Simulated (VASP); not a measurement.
# LaCo3CuNi: convergence with the SCF solver and SCF threshold

A convergence test on LaCo3CuNi: the SCF solver and SCF threshold. The series runs use PBE, on a cell relaxed with PBE. The SCF solver tried: ALGO = Normal; ALGO = Fast; ALGO = VeryFast; ALGO = All; ALGO = Damped; AMIX = 0.1, BMIX = 0.01; AMIX = 0.8; IMIX = 1, AMIX = 0.2. The SCF threshold tried: EDIFF = 0.01; EDIFF = 0.001; EDIFF = 1E-04; EDIFF = 1E-05; EDIFF = 1E-06; EDIFF = 1E-08. The cell is invented: it takes the structure of a Materials Project entry for LaCuNi4 (space group 187 there), with some of its atoms replaced by other elements, volume scaled by an estimate. It may not be a known or stable phase.

Program: VASP 6.6.1. Level of theory: PBE, spin-polarised from a ferromagnetic start; plane waves and PAW (La, Cu, Ni, Co); invented cell. Results are calculated unless marked as measured.

**1. The structure**

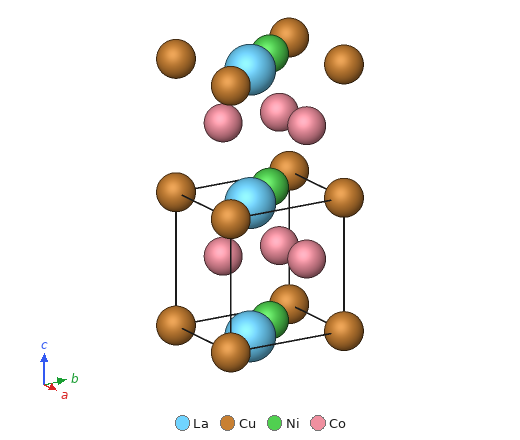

The cell as given, slightly off an axis (lanthanum blue, copper orange, nickel green, cobalt pink). 1×1×2 cells are drawn. Some periodic images of atoms are drawn too.

Coordinates:

```xyz
6
Lattice="5.0031 0.0000 0.0000 -2.5016 4.3328 0.0000 0.0000 0.0000 3.9482" Properties=species:S:1:pos:R:3 pbc="T T T"
La    2.5016    1.4443    0.0000
Cu    0.0000    0.0000    0.0000
Ni    0.0000    2.8886    0.0000
Co    1.2435    3.6065    1.9741
Co   -1.2435    3.6065    1.9741
Co    0.0000    1.4527    1.9741
```

**2. Relaxation of the start cell**

The start need not lie at this functional's minimum. ISIF = 3 frees volume, shape and positions, and EDIFFG sets the threshold on forces and stress at which the search stops. PBE, the usual starting point, adds the gradient of the density.

Input file INCAR:

```
SYSTEM = LaCo3CuNi
PREC = Accurate
ENCUT = 400
EDIFF = 1E-06
NELM = 100
ISMEAR = -1
SIGMA = 0.05
LREAL = .FALSE.
ALGO = Normal
GGA = PE
ISPIN = 2
MAGMOM = 0 0.6 1 2 2 2
LMAXMIX = 6
LORBIT = 11
LWAVE = .FALSE.
LCHARG = .FALSE.
KPAR = 2
IBRION = 2
NSW = 60
ISIF = 3
EDIFFG = -0.01
```

Input file POSCAR:

```
LaCo3CuNi
1.0
    5.0031230000      0.0000000000      0.0000000000
   -2.5015610000      4.3328310000      0.0000000000
    0.0000000000      0.0000000000      3.9482140000
La Cu Ni Co
1 1 1 3
Direct
    0.6666666700      0.3333333300      0.0000000000
    0.0000000000      0.0000000000      0.0000000000
    0.3333333300      0.6666666700      0.0000000000
    0.6647169700      0.8323584800      0.5000000000
    0.1676415200      0.8323584800      0.5000000000
    0.1676415200      0.3352830300      0.5000000000
```

Input file KPOINTS:

```
Automatic mesh
0
Gamma
5 5 5
0 0 0
```

The projector-augmented-wave data sets are La, Cu, Ni and Co (PBE family, release 64).

Run with:

```
> mpirun -np 2 vasp_std
```

What it wrote:

```text
[banner, memory and clock lines left out]
running    2 mpi-ranks, on    1 nodes
 distrk:  each k-point on    1 cores,    2 groups
 distr:  one band on    1 cores,    1 groups

 POSCAR found type information on POSCAR LaCuNiCo
 POSCAR found :  4 types and       6 ions
 LDA part: xc-table for (Slater+PW92), standard interpolation
 POSCAR, INCAR and KPOINTS ok, starting setup
 FFT: planning ... GRIDC
 FFT: planning ... GRID_SOFT
 FFT: planning ... GRID
 WAVECAR not read
 entering main loop
       N       E                     dE             d eps       ncg     rms          rms(c)
DAV:   1     0.436333362514E+03    0.43633E+03   -0.20075E+04  2404   0.197E+03
DAV:   2     0.253821068829E+02   -0.41095E+03   -0.38872E+03  2556   0.369E+02
DAV:   3    -0.341160199811E+02   -0.59498E+02   -0.53791E+02  2528   0.169E+02
DAV:   4    -0.446406772189E+02   -0.10525E+02   -0.99568E+01  4599   0.560E+01
DAV:   5    -0.452146405157E+02   -0.57396E+00   -0.56318E+00  3913   0.162E+01    0.321E+01
DAV:   6    -0.627511680334E+02   -0.17537E+02   -0.46154E+02  4304   0.301E+02    0.572E+01
DAV:   7    -0.412728426455E+02    0.21478E+02   -0.17101E+02  3460   0.197E+02    0.242E+01
DAV:   8    -0.366849015971E+02    0.45879E+01   -0.37470E+01  3576   0.865E+01    0.802E+00
DAV:   9    -0.362264324845E+02    0.45847E+00   -0.73338E+00  3403   0.367E+01    0.638E+00
DAV:  10    -0.359435619487E+02    0.28287E+00   -0.23039E+00  3776   0.260E+01    0.354E+00
DAV:  11    -0.357571771525E+02    0.18638E+00   -0.41191E+00  4198   0.260E+01    0.519E+00
DAV:  12    -0.356937076074E+02    0.63470E-01   -0.11514E+00  4236   0.143E+01    0.139E+00
DAV:  13    -0.356392945895E+02    0.54413E-01   -0.25327E-01  4225   0.496E+00    0.544E-01
DAV:  14    -0.356404309264E+02   -0.11363E-02   -0.43298E-02  4210   0.172E+00    0.281E-01
DAV:  15    -0.356399038985E+02    0.52703E-03   -0.58106E-03  3829   0.934E-01    0.123E-01
DAV:  16    -0.356399760055E+02   -0.72107E-04   -0.67490E-04  4162   0.394E-01    0.793E-02
DAV:  17    -0.356400026260E+02   -0.26620E-04   -0.16488E-04  4520   0.177E-01    0.516E-02
DAV:  18    -0.356400043388E+02   -0.17129E-05   -0.35307E-05  3683   0.574E-02    0.295E-02
DAV:  19    -0.356399973562E+02    0.69826E-05   -0.10981E-05  4160   0.398E-02    0.176E-02
DAV:  20    -0.356399930433E+02    0.43129E-05   -0.10615E-05  3992   0.304E-02    0.981E-03
DAV:  21    -0.356399919713E+02    0.10721E-05   -0.22864E-06  2188   0.142E-02    0.613E-03
DAV:  22    -0.356399914930E+02    0.47830E-06   -0.95794E-07  1821   0.128E-02
   1 F= -.35639991E+02 E0= -.35611447E+02  d E =-.356400E+02  mag=     3.7540
 curvature:   0.00 expect dE= 0.000E+00 dE for cont linesearch  0.000E+00
 trial: gam= 0.00000 g(F)=  0.147E-02 g(S)=  0.126E+00 ort = 0.000E+00 (trialstep = 0.100E+01)
 search vector abs. value=  0.128E+00
 bond charge predicted
       N       E                     dE             d eps       ncg     rms          rms(c)
DAV:   1    -0.376826409876E+02   -0.20426E+01   -0.34116E+01  2756   0.752E+01    0.126E+01
DAV:   2    -0.392440865068E+02   -0.15614E+01   -0.38074E+01  3232   0.750E+01    0.214E+01
DAV:   3    -0.362680319161E+02    0.29761E+01   -0.27740E+01  4169   0.814E+01    0.990E+00
DAV:   4    -0.357898114955E+02    0.47822E+00   -0.80432E+00  3556   0.569E+01    0.622E+00
DAV:   5    -0.357907981361E+02   -0.98664E-03   -0.29789E+00  4203   0.303E+01    0.323E+00
DAV:   6    -0.357238215487E+02    0.66977E-01   -0.43523E-01  3501   0.147E+01    0.184E+00
DAV:   7    -0.356844497475E+02    0.39372E-01   -0.17694E-01  4522   0.489E+00    0.912E-01
DAV:   8    -0.356765806744E+02    0.78691E-02   -0.44306E-02  4440   0.235E+00    0.356E-01
DAV:   9    -0.356767108531E+02   -0.13018E-03   -0.82411E-03  3847   0.103E+00    0.270E-01
DAV:  10    -0.356765920543E+02    0.11880E-03   -0.20184E-03  3632   0.706E-01    0.119E-01
DAV:  11    -0.356766182114E+02   -0.26157E-04   -0.75531E-04  4327   0.448E-01    0.529E-02
DAV:  12    -0.356766168902E+02    0.13212E-05   -0.13075E-04  3720   0.130E-01    0.286E-02
DAV:  13    -0.356766105153E+02    0.63749E-05   -0.49722E-05  4474   0.132E-01    0.809E-03
DAV:  14    -0.356766122773E+02   -0.17620E-05   -0.12606E-05  3629   0.300E-02    0.559E-03
DAV:  15    -0.356766129035E+02   -0.62627E-06   -0.13227E-06  1925   0.260E-02
   2 F= -.35676613E+02 E0= -.35646081E+02  d E =-.366214E-01  mag=     3.9364
[... from here on, the cycles between the ionic steps are left out ...]
   3 F= -.35683644E+02 E0= -.35653775E+02  d E =-.436527E-01  mag=     3.8629
   4 F= -.35693911E+02 E0= -.35664648E+02  d E =-.102667E-01  mag=     3.8694
   5 F= -.35695008E+02 E0= -.35666023E+02  d E =-.113637E-01  mag=     3.8785
   6 F= -.35694998E+02 E0= -.35666074E+02  d E =-.113543E-01  mag=     3.8804
   7 F= -.35695010E+02 E0= -.35666065E+02  d E =-.113658E-01  mag=     3.8797
   8 F= -.35695224E+02 E0= -.35666237E+02  d E =-.214486E-03  mag=     3.8867
   9 F= -.35695232E+02 E0= -.35666228E+02  d E =-.222459E-03  mag=     3.8901
  10 F= -.35695236E+02 E0= -.35666238E+02  d E =-.225857E-03  mag=     3.8887
  11 F= -.35695236E+02 E0= -.35666238E+02  d E =-.226203E-03  mag=     3.8888
  12 F= -.35695265E+02 E0= -.35666316E+02  d E =-.288646E-04  mag=     3.8829
 trial-energy change:   -0.000029  1 .order   -0.000003   -0.000080    0.000074
 step:   0.7839(harm=  0.5657)  dis= 0.00062  next Energy=   -35.695275 (dE=-0.386E-04)
 bond charge predicted
       N       E                     dE             d eps       ncg     rms          rms(c)
DAV:   1    -0.356953428597E+02   -0.77227E-04   -0.19912E-03  2894   0.443E-01    0.863E-02
DAV:   2    -0.356954623197E+02   -0.11946E-03   -0.18800E-03  3080   0.581E-01    0.141E-01
DAV:   3    -0.356953108440E+02    0.15148E-03   -0.99039E-04  3064   0.626E-01    0.884E-02
DAV:   4    -0.356952693479E+02    0.41496E-04   -0.27258E-04  2912   0.325E-01    0.210E-02
DAV:   5    -0.356952683815E+02    0.96639E-06   -0.55162E-05  3872   0.164E-01    0.117E-02
DAV:   6    -0.356952674091E+02    0.97247E-06   -0.14032E-05  3617   0.586E-02    0.678E-03
DAV:   7    -0.356952669204E+02    0.48869E-06   -0.16904E-06  1902   0.169E-02
  13 F= -.35695267E+02 E0= -.35666306E+02  d E =-.307517E-04  mag=     3.8845
 curvature:  -0.28 expect dE=-0.930E-05 dE for cont linesearch -0.108E-05
 trial: gam= 0.00000 g(F)=  0.281E-05 g(S)=  0.308E-04 ort =-0.185E-04 (trialstep = 0.103E+01)
 search vector abs. value=  0.336E-04
 reached required accuracy - stopping structural energy minimisation
```

Elapsed: 3.6 min, on 2 MPI ranks of Intel Xeon 6975P-C (Granite Rapids), shared host; peak memory 0.52 GiB.

The logs omit lines about the potential files and the build; timing stands in the text.

From OUTCAR (step 2):

```text
ion  position               nearest neighbor table
   1  0.667  0.333  0.000-   3 2.89   2 2.89   2 2.89   3 2.89   3 2.89   2 2.89   4 3.19   4 3.19
                             4 3.19   4 3.19   5 3.19   5 3.19   5 3.19   5 3.19   6 3.19   6 3.19
   2  0.000  0.000  0.000-   6 2.45   6 2.45   5 2.45   5 2.45   4 2.45   4 2.45   3 2.89   1 2.89
                             3 2.89   1 2.89   1 2.89   3 2.89
   3  0.333  0.667  0.000-   5 2.44   5 2.44   6 2.44   6 2.44   4 2.44   4 2.44   1 2.89   2 2.89
                             2 2.89   1 2.89   1 2.89   2 2.89
   4  0.665  0.832  0.500-   3 2.44   3 2.44   2 2.45   2 2.45   6 2.49   5 2.49   6 2.52   5 2.52
                             1 3.19   1 3.19   1 3.19   1 3.19
   5  0.168  0.832  0.500-   3 2.44   3 2.44   2 2.45   2 2.45   6 2.49   4 2.49   6 2.52   4 2.52
                             1 3.19   1 3.19   1 3.19   1 3.19
   6  0.168  0.335  0.500-   3 2.44   3 2.44   2 2.45   2 2.45   5 2.49   4 2.49   5 2.52   4 2.52
                             1 3.19   1 3.19   1 3.19   1 3.19

  LATTYP: Found a hexagonal cell.
 ALAT       =     5.0031230000
 C/A-ratio  =     0.7891498970

 Subroutine GETGRP returns: Found 12 space group operations
 (whereof 12 operations were pure point group operations)

The static configuration has the point symmetry D_3h.

 Found     15 irreducible k-points:

   k-points           NKPTS =     15   k-points in BZ     NKDIM =     15   number of bands    NBANDS=     39

   dimension x,y,z NGX =    36 NGY =   36 NGZ =   28
   dimension x,y,z NGXF=    72 NGYF=   72 NGZF=   56

   ENCUT  =  400.0 eV  29.40 Ry    5.42 a.u.   8.16  8.16  6.44*2*pi/ulx,y,z

   NELECT =      59.0000    total number of electrons

 k-points in reciprocal lattice and weights: Automatic mesh
   0.00000000  0.00000000  0.00000000       0.008
   0.20000000  0.00000000  0.00000000       0.048
   0.40000000  0.00000000  0.00000000       0.048
   0.20000000  0.20000000  0.00000000       0.048
   0.40000000  0.20000000  0.00000000       0.048
   0.00000000  0.00000000  0.20000000       0.016
   0.20000000  0.00000000  0.20000000       0.096
   0.40000000  0.00000000  0.20000000       0.096
   0.20000000  0.20000000  0.20000000       0.096
[...]
0.20000000  0.20000000  0.40000000       0.096
   0.40000000  0.20000000  0.40000000       0.096

 average (electrostatic) potential at core
       1 -93.8997       2 -62.3836       3 -82.0582       4 -79.2183       5 -79.2183
       6 -79.2183

 E-fermi :   9.1298

 spin component 1
 k-point     1 :       0.0000    0.0000    0.0000
  band No.  band energies     occupation
    ...
     26       7.9777      1.00000
     27       7.9777      1.00000
     28       8.4418      1.00000
     29       8.4418      1.00000
     30       8.9267      0.98307
     31       9.2767      0.05034
     32      10.2748      0.00000
     33      10.2809      0.00000
     34      10.2809      0.00000
     35      11.0723      0.00000
    ...

 k-point     2 :       0.2000    0.0000    0.0000
  band No.  band energies     occupation
    ...
     27       7.9332      1.00000
     28       8.0193      1.00000
     29       8.4529      1.00000
     30       8.5275      0.99999
     31       8.5479      0.99999
     32      10.2971      0.00000
     33      10.4102      0.00000
     34      10.4862      0.00000
     35      11.4540      0.00000
     36      11.6577      0.00000
    ...

 k-point     3 :       0.4000    0.0000    0.0000
  band No.  band energies     occupation
    ...
     27       7.8195      1.00000
     28       7.9093      1.00000
     29       8.0353      1.00000
     30       8.0410      1.00000
     31       8.4682      1.00000
     32       9.4472      0.00175
     33      10.7444      0.00000
     34      10.8378      0.00000
     35      11.7181      0.00000
     36      11.9077      0.00000
    ...

 k-point     4 :       0.2000    0.2000    0.0000
  band No.  band energies     occupation
    ...
     27       7.8596      1.00000
     28       7.8996      1.00000
     29       8.0299      1.00000
     30       8.3302      1.00000
     31       8.4662      1.00000
     32       9.2802      0.04711
     33      10.6756      0.00000
     34      10.7722      0.00000
     35      11.7600      0.00000
     36      11.9433      0.00000
    ...

 k-point     5 :       0.4000    0.2000    0.0000
  band No.  band energies     occupation
    ...
     28       7.8848      1.00000
     29       8.0091      1.00000
     30       8.0751      1.00000
     31       8.4742      1.00000
     32       8.8158      0.99813
     33      10.7580      0.00000
     34      11.0851      0.00000
     35      11.8557      0.00000
     36      11.9563      0.00000
     37      11.9590      0.00000
    ...

 k-point     6 :       0.0000    0.0000    0.2000
  band No.  band energies     occupation
    ...
     27       8.0363      1.00000
     28       8.1808      1.00000
     29       8.1808      1.00000
     30       8.7061      0.99979
     31       8.9268      0.98305
     32       9.3917      0.00528
     33       9.9977      0.00000
     34       9.9977      0.00000
     35      10.8180      0.00000
     36      10.8180      0.00000
    ...

  Total        0.0432639      0.0432639      0.0093658      0.0000000      0.0000000     -0.0000000
  in kB        0.7898859      0.7898857      0.1709946      0.0000001      0.0000000     -0.0000000
  external PRESSURE =       0.5835888 kB  Pullay stress =       0.0000000 kB

  energy-cutoff  :      400.00
  volume of cell :       87.75
      direct lattice vectors                 reciprocal lattice vectors
     4.984214093 -0.000000002  0.000000000     0.200633436  0.115835762  0.000000000
    -2.492106550  4.316455415  0.000000000     0.000000000  0.231671569  0.000000000
     0.000000000 -0.000000000  4.078945286    -0.000000000 -0.000000000  0.245161415

 POSITION                                       TOTAL-FORCE (eV/Angst)
 -----------------------------------------------------------------------------------
      2.49211      1.43882      0.00000        -0.000000     -0.000000     -0.000000
      0.00000      0.00000      0.00000        -0.000000     -0.000000     -0.000000
      0.00000      2.87764      0.00000        -0.000000      0.000000     -0.000000
      1.23476      3.59053      2.03947         0.003813      0.002202      0.000000
     -1.23476      3.59053      2.03947        -0.003813      0.002202      0.000000
      0.00000      1.45186      2.03947        -0.000000     -0.004403     -0.000000
 -----------------------------------------------------------------------------------
    total drift:                               -0.000020      0.000013      0.000000

  FREE ENERGIE OF THE ION-ELECTRON SYSTEM (eV)
  ---------------------------------------------------
  free  energy   TOTEN  =       -35.6952669204 eV

  energy  without entropy=      -35.6373455431  energy(sigma->0) =      -35.66630623

 reached required accuracy - stopping structural energy minimisation

 total charge
# of ion       s       p       d       f       tot
--------------------------------------------------
    1        2.043   5.625   0.826   0.182   8.676
    2        0.530   0.401   9.139   0.000  10.070
    3        0.536   0.424   8.356   0.000   9.317
    4        0.490   0.413   7.253   0.000   8.156
    5        0.490   0.413   7.253   0.000   8.156
    6        0.490   0.413   7.253   0.000   8.156
--------------------------------------------------
tot          4.579   7.690  40.080   0.182  52.531

 magnetization (x)
# of ion       s       p       d       f       tot
--------------------------------------------------
    1       -0.007  -0.017  -0.135  -0.027  -0.186
    2       -0.012  -0.040   0.043   0.000  -0.009
    3       -0.014  -0.046   0.334   0.000   0.273
    4       -0.004  -0.025   1.407   0.000   1.378
    5       -0.004  -0.025   1.407   0.000   1.378
    6       -0.004  -0.025   1.407   0.000   1.378
--------------------------------------------------
tot         -0.045  -0.177   4.462  -0.027   4.213

[... 6 further parts left out ...]
```

CONTCAR:

```
LaCo3CuNi
   1.00000000000000
     4.9842140932093093   -0.0000000022833975    0.0000000000000000
    -2.4921065504718456    4.3164554147068195    0.0000000000000000
     0.0000000000000000   -0.0000000000000000    4.0789452858022441
  La              Cu              Ni              Co
     1     1     1     3
Direct
     0.6666666699999979    0.3333333300000021    0.0000000000000000
     0.0000000000000000    0.0000000000000000    0.0000000000000000
     0.3333333300000021    0.6666666699999979    0.0000000000000000
     0.6636453549797275    0.8318226724901021    0.5000000000000000
     0.1681773275103681    0.8318226724909306    0.5000000000000000
     0.1681773275098979    0.3363546450189736    0.5000000000000000
```

The magnetic state follows from one typed start and may not be the lowest. The k-mesh is coarse for a metal. LASPH is off, so gradient terms of the non-spherical density inside the spheres are left out; for open d or f shells this can shift gaps and moments. The run keeps the 12 symmetry operations of its start, so it cannot find a distortion of lower symmetry.

The steps of the relaxation:

```
step  energy less that of the first step (eV)  largest force (eV/Å)  pressure (GPa)  volume (Å³)
   1                                   0.0000                0.1008            3.55        85.59
   2                                  -0.0366                0.0389           -2.44        89.55
   3                                  -0.0437                0.0543           -0.85        88.37
   4                                  -0.0539                0.0111           -0.20        87.92
   5                                  -0.0550                0.0401           -0.08        87.73
   6                                  -0.0550                0.0463            0.09        87.69
   7                                  -0.0550                0.0437            0.10        87.71
   8                                  -0.0552                0.0195           -0.02        87.79
   9                                  -0.0552                0.0085           -0.16        87.83
  10                                  -0.0552                0.0136           -0.07        87.82
  11                                  -0.0552                0.0114           -0.08        87.82
  12                                  -0.0553                0.0007            0.14        87.73
  13                                  -0.0553                0.0044            0.06        87.75
```

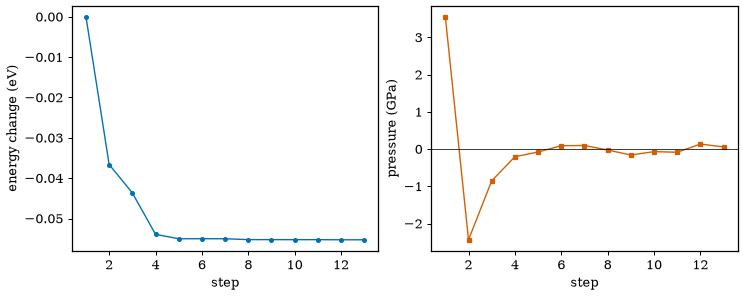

Energy and pressure along the relaxation.

```
conventional cell, symmetrised  before  after  change
                         a (Å)   5.003  4.984  -0.4 %
                         b (Å)   5.003  4.984  -0.4 %
                         c (Å)   3.948  4.079  +3.3 %
              volume (Å³/atom)   14.26  14.63  +2.5 %
```

Final coordinates:

```xyz
6
Lattice="4.9842 0.0000 0.0000 -2.4921 4.3165 0.0000 0.0000 0.0000 4.0789" Properties=species:S:1:pos:R:3 pbc="T T T"
La    2.4921    1.4388    0.0000
Cu    0.0000    0.0000    0.0000
Ni    0.0000    2.8776    0.0000
Co    1.2348    3.5905    2.0395
Co   -1.2348    3.5905    2.0395
Co    0.0000    1.4519    2.0395
```

Numbers from this step:

```
electrons                                         : 59
bands                                             : 39
irreducible k-points                              : 15
symmetry operations                               : 12
free energy (TOTEN)                               : -35.70 eV
energy at zero smearing                           : -35.67 eV
Fermi energy                                      : 9.130 eV
pressure                                          : 0.05836 GPa
moment of the cell, from the last line of the log : 3.885 μB
metallic                                          : yes
SCF cycles over all ionic steps                   : 126
```

(Continued in part 2 of 5.)

[Lines on the potential files, build, host, timing and source positions are cut from VASP's logs without a mark.]

[Logs are printed without paths, hosts, clocks, repeated set-up lines and the standing remarks that a program may print on its own settings, such as how far it seeks lower states.]

[Hosts, paths, dates, database ids (printed as entryN), source tags and the programs' standing remarks are cut or masked in the printed files.]

[A measured line is paired with the nearest computed mode of its activity, which favours agreement.]

[In band tables of VASP the shares of atoms and orbitals are scaled to a sum of 1 inside the atoms' spheres.]
